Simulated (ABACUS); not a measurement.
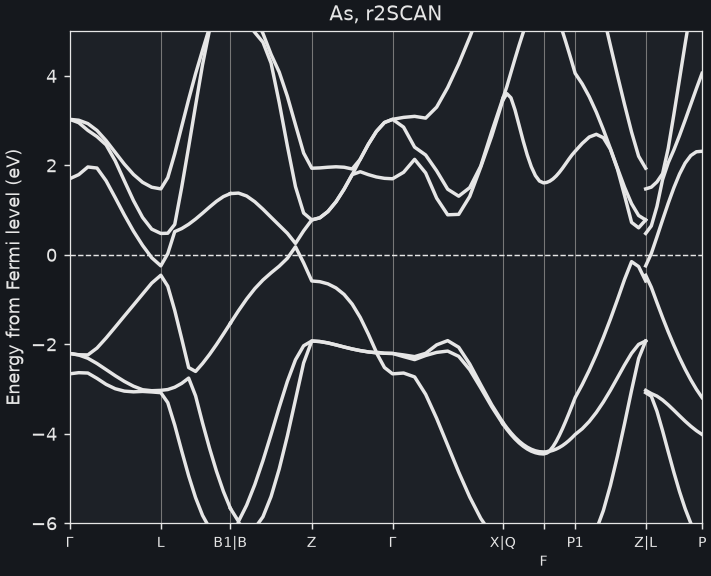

Band structure. Energies are counted from the Fermi level.

### What lattice type does the k path imply?

A rhombohedral lattice: the path Γ–L–B1|B–Z–Γ–X|Q–F–P1–Z|L–P runs through the special points of its Brillouin zone.

The material is As, space group R-3m, 2 atoms in the primitive cell; a = 3.762 Å, c = 10.542 Å (hexagonal axes).

ABACUS; r2SCAN, SG15 ONCV 1.2 PBE, no spin polarisation, no spin-orbit coupling, 1320 eV cutoff, Fermi-Dirac smearing of 0.05 eV.

### Does this material conduct, going by its bands?

A metal: bands cross the Fermi level along this path.

### Which levels at F lie nearest to the Fermi level?

At F the nearest levels lie 4.41 eV below and 1.61 eV above the Fermi level.

The density is read from an earlier self-consistent run, whose mesh may be coarse. The potentials were made for another functional. Spin-orbit coupling is left out, which matters for As. Bands are joined in order of energy, so crossings between the computed points show as kinks or gaps. In reduced coordinates of the cell that was run, L is (0.5, 0, 0), B1 is (0.5, 0.23, −0.23), B is (0.77, 0.5, 0.23), Z is (0.5, 0.5, 0.5), X is (0.365, 0, −0.365), Q is (0.635, 0.365, 0), F is (0.5, 0.5, 0), P1 is (0.635, 0.635, 0.23) and P is (0.77, 0.365, 0.365).

Cost: the ABACUS run behind this (2 atoms in its input, one SCF iteration) took 20 s of wall time on 4 MPI ranks of AMD EPYC 9R45 (Zen 5). Command: `OMP_NUM_THREADS=1 mpirun -np 4 abacus > log`. The host was shared, so the time is rough.
